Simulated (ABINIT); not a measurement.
# The band structure of NaMgF₃

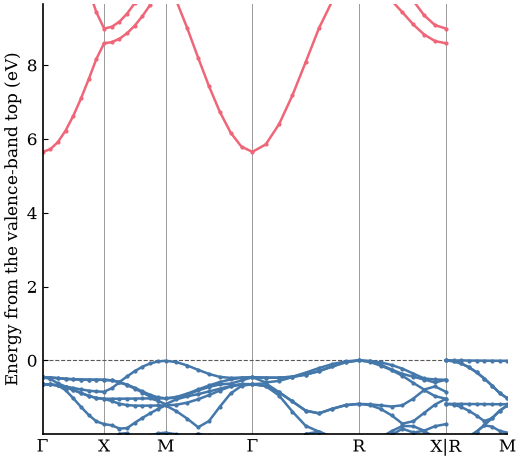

NaMgF₃ (space group Pm3̄m, No. 221), a = 3.951 Å. The plot shows bands computed with LDA in ABINIT (a plane-wave cutoff of 1034 eV). Dots are the computed points. Zero is the top of the valence band.

Along this path the valence-band top lies at R and the conduction-band bottom at Γ. That makes an indirect gap of 5.65 eV. Vertical transitions start at 6.11 eV, at Γ. Another maximum, at M, lies only 10 meV lower. Gaps from LDA tend to fall short of measured ones, often by a third or more. The run says nothing on whether this crystal structure is the stable one.

| point | highest filled (eV) | lowest empty (eV) | difference (eV) |
| --- | --- | --- | --- |
| Γ | −0.46 | 5.65 | 6.11 |
| X | −0.53 | 8.59 | 9.12 |
| M | −0.01 | 10.16 | 10.17 |
| R | 0.00 | 9.97 | 9.97 |

Some of these levels lie outside the frame of the plot.

Wall times in the study that this comes from, which may hold more runs than are used here (ABINIT, LDA, NaMgF3, 5 atoms, cutoff 38 Ha), all on 4 MPI ranks of Intel Xeon 6975P-C (Granite Rapids), shared host:

| run | k-mesh | wall time |
| --- | --- | --- |
| SCF | 6×6×6 | 18 s |
| bands | – | 19 s |

Each time is that of one step. Some steps read the files of earlier runs, which need not all be listed here.
